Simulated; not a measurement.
System: GaAs, space group F-43m.

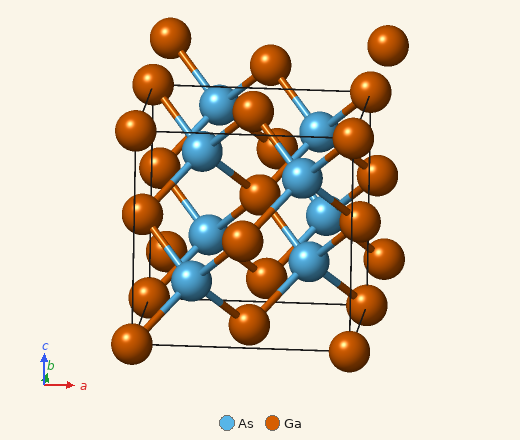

The structure (arsenic blue, gallium orange). Bonds to atoms that aren't drawn are left out. 1×2×1 conventional cells are drawn. Some periodic images of atoms are drawn too.

```cif
data_structure
_symmetry_space_group_name_H-M 'P 1'
_symmetry_Int_Tables_number 1
_cell_length_a 3.9978
_cell_length_b 3.9978
_cell_length_c 3.9978
_cell_angle_alpha 60.000
_cell_angle_beta 60.000
_cell_angle_gamma 60.000
_cell_volume 45.18
loop_
_atom_site_label
_atom_site_type_symbol
_atom_site_fract_x
_atom_site_fract_y
_atom_site_fract_z
_atom_site_occupancy
As1 As 0.75000 0.75000 0.75000 1
Ga2 Ga 0.00000 0.00000 0.00000 1
```

Level of theory: DFT, PBE, plane-wave PAW, default files, scalar-relativistic, independent-particle optical response without local fields. Run with response mesh 12×12×12, line width 0.15 eV, cutoff 420 eV, fixed occupations. Excitons and phonon-assisted transitions are missing, and so are local fields; PBE gaps are as a rule too small, which pulls the onset down and ε∞ up.

**Question.** Give the Im ε against photon energy at this level of theory.

Light drives vertical transitions, so the absorption sets in only above the least direct gap, 0.51 eV, apart from the broadening. The most distinct maxima of the Im ε, any direction lie at 2.30 and 4.25 eV, the highest at 4.25 eV. It passes 3 % of its top at 0.7 eV.

The Im ε, any direction has structure finer than the step of the table below, so its rows give means over 2 eV, whole bins alone (the curve runs from 0 to 22 eV). Peaks (eV: height): 2.3: 16.4, 4.2: 34.4.

The Im ε, any direction by photon energy; means over each step:

```tsv
photon energy (eV)	Im ε, any direction
2	8.01
4	17.6
6	7.83
8	2.60
10	1.27
12	0.586
14	0.356
16	0.249
18	0.216
20	0.219
```

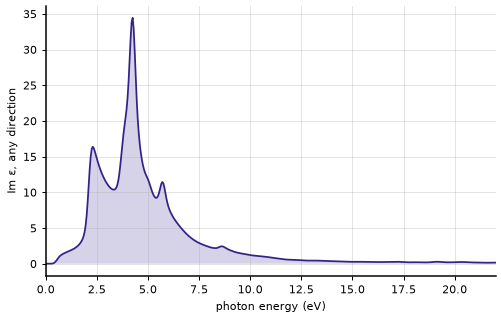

Im ε, any direction, plotted against photon energy.

The run (SCF and optical response, PBE, GaAs, 2 atoms, k-mesh 7×7×7, cutoff 420 eV, dense mesh 12×12×12) took 8.2 s on 4 threads of Intel Xeon Platinum 8488C (Sapphire Rapids), shared host.

[Logs are printed without paths, hosts, clocks, repeated set-up lines and the standing remarks that a program may print on its own settings, such as how far it seeks lower states.]

[Hosts, paths, dates, database ids (printed as entryN), source tags and the programs' standing remarks are cut or masked in the printed files.]
